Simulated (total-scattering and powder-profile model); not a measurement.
# Reading crystallite size from peak widths: MnGa

MnGa, hexagonal, space group P6̄m2 (No. 187), with a = 2.747 Å and c = 4.119 Å (computed by DFT). The lines were simulated for Cu Kα₁ radiation with everything equal but the crystallites: large ones, ones of 30 nm and 12 nm, and ones with a microstrain of 0.2 %. The left panel shows the shape that the simulation gives one line, without its neighbours; the right one shows the widths of all lines.

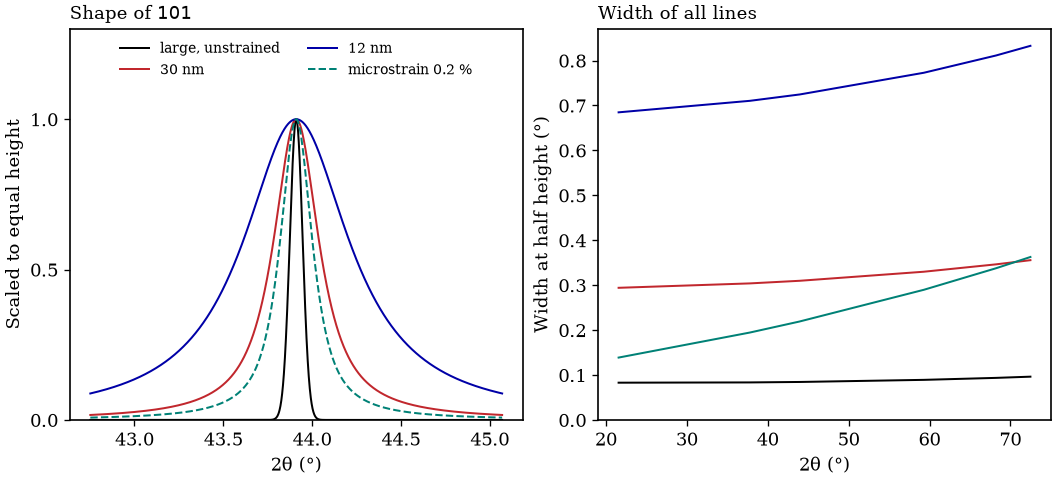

(101) at 43.9° is 0.085° wide for large, unstrained crystallites, which is the instrument's share, and 0.724° for crystallites of 12 nm. Scherrer's formula D = 0.9λ/(β cos θ), with the difference of 0.640° as β, gives 13.4 nm against the 12 nm put in; the two widths don't simply add, since the instrument's part is Gaussian and that of the size Lorentzian. Microstrain, a spread of the lattice constants, broadens lines by 4ε tan θ and so acts most at high angles (0.139° to 0.363° wide over this range at 0.2 %), while the size broadens them by 1/cos θ, nearly evenly at low angles. That difference tells the two apart. Whether MnGa takes this structure at room conditions isn't tested here.

Measured cost of a run of the study that this comes from (pymatgen, X-ray powder pattern, MnGa): 1.3 s on 1 thread of Arm Neoverse V2, shared host.
